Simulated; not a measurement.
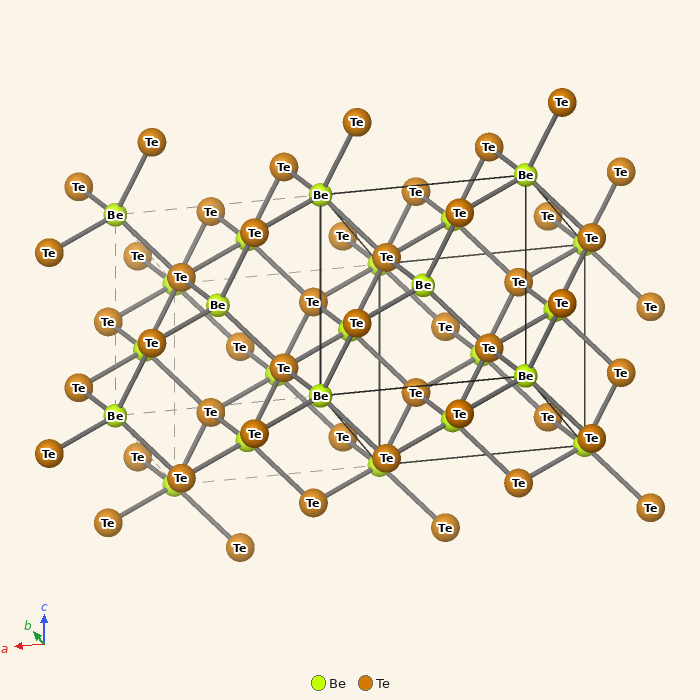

BeTe (space group F-43m, No. 216). Coordinates: a calculation's input that goes back to an entry of the Crystallography Open Database (an earlier step may have relaxed or displaced it).

Bonds are taken as Be–Te below 2.8 Å. Simplification: prune 0- and 1-connected atoms, fold 2-connected ones into links.

### What kind of net remains, and which atoms are its nodes?

A uninodal 4-connected, three-periodic net: Be and Te are 4-connected nodes.

### Name the underlying net.

It is the dia net, known from diamond, zinc blende and cristobalite.

### Is the net interpenetrated?

It is a single net, without interpenetration.

### How many nodes does the smallest cycle have?

Six.

Time and hardware: the calculation behind this was stopped at its time limit after 31 min of wall time on one NVIDIA H100 GPU, with 2 threads of AMD EPYC 7R13 (Zen 3). Shared host; development build.
